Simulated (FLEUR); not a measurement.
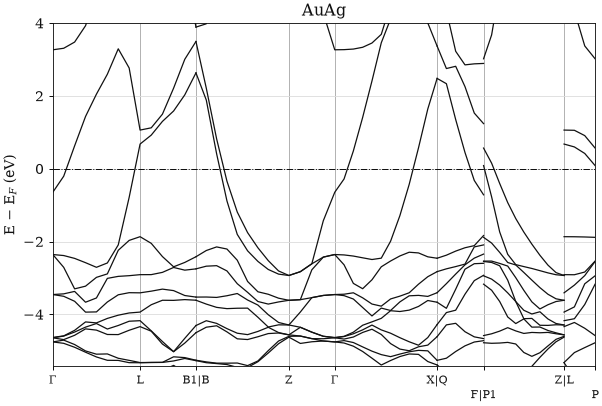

Band structure. Energies are counted from the Fermi level.

> Which Bravais lattice do the labels of the path belong to?

A rhombohedral lattice: the path Γ–L–B1|B–Z–Γ–X|Q–F|P1–Z|L–P runs through the special points of its Brillouin zone.

System: AuAg, space group R-3m, 2 atoms in the primitive cell.

```cif
data_structure
_symmetry_space_group_name_H-M 'R-3m:H'
_symmetry_Int_Tables_number 166
_cell_length_a 2.9152
_cell_length_b 2.9152
_cell_length_c 14.1919
_cell_angle_alpha 90.000
_cell_angle_beta 90.000
_cell_angle_gamma 120.000
_cell_volume 104.45
loop_
_atom_site_label
_atom_site_type_symbol
_atom_site_symmetry_multiplicity
_atom_site_Wyckoff_symbol
_atom_site_fract_x
_atom_site_fract_y
_atom_site_fract_z
_atom_site_occupancy
Au1 Au 3 b 0.66667 0.33333 0.83333 1
Ag1 Ag 3 a 0.00000 0.00000 0.00000 1
```

Method: LDA, all-electron, no spin polarisation, no spin-orbit coupling, 11×11×11 k mesh, Fermi-Dirac smearing of 0.05 eV (FLEUR MaX-R8.1 (later development tree)).

> Metal, semiconductor or insulator?

A metal: 2 bands cross the Fermi level along this path.

> Which levels at L lie nearest to the Fermi level?

At L the nearest levels lie 1.87 eV below and 0.68 eV above the Fermi level.

Spin-orbit coupling is left out, which matters for Au. The cell comes from a database of computed structures, and whether it is the stable form of this composition wasn't checked. Bands are joined in order of energy, so crossings between the computed points show as kinks or gaps. In reduced coordinates of the cell that was run, L is (0.5, 0, 0), B1 is (0.5, 0.188, −0.188), B is (0.812, 0.5, 0.188), Z is (0.5, 0.5, 0.5), X is (0.344, 0, −0.344), Q is (0.656, 0.344, 0), F is (0.5, 0.5, 0), P1 is (0.656, 0.656, 0.188) and P is (0.812, 0.344, 0.344).

Cost: the LDA band structure behind this (2 atoms in its input) took 3.3 min (wall time) on one thread of Intel Xeon Platinum 8259CL (Skylake/Cascade Lake). Command: `inpgen -f crystal.txt -profile fastHighL; fleur_MPI; fleur_MPI (bands)`. The host was shared, so the time is rough.
